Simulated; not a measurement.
# Band structure of MoSe₂

A single layer of MoSe₂ with a hexagonal cell, 3.3 Å from its lowest to its highest nuclei; a = 3.268 Å in the plane. The bands below were computed with PBE (a plane-wave cutoff of 420 eV and 9 × 9 × 1 k-points). Zero is the top of the valence band.

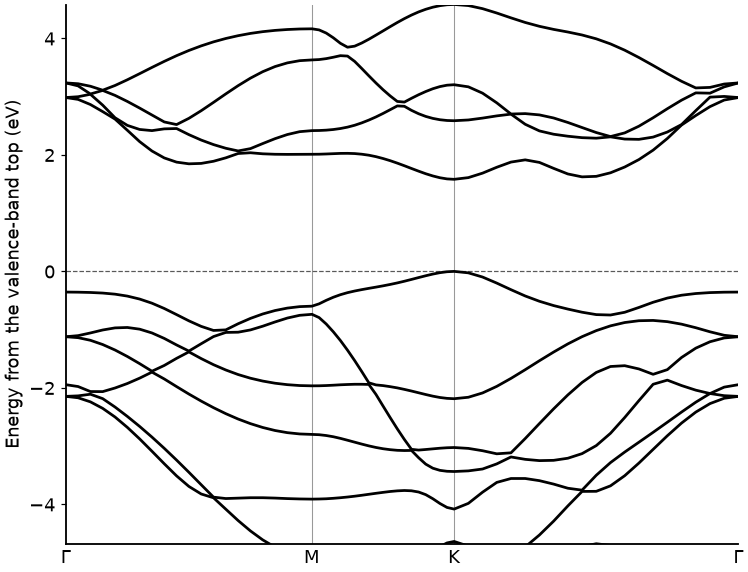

**Where on the path is the highest filled state?** At K.

**Where does the lowest empty state lie?** At K.

**Is the gap on this path direct, and how large is it?** Direct, 1.58 eV.

Gaps from PBE tend to fall short of measured ones, often by a third or more. Spin–orbit coupling isn't included.

The run (SCF, optical response and bands, PBE, MoSe2, 3 atoms, k-mesh 9×9×1, cutoff 420 eV, dense mesh 21×21×1) took 38 s on 4 threads of Arm Neoverse V2, shared host.
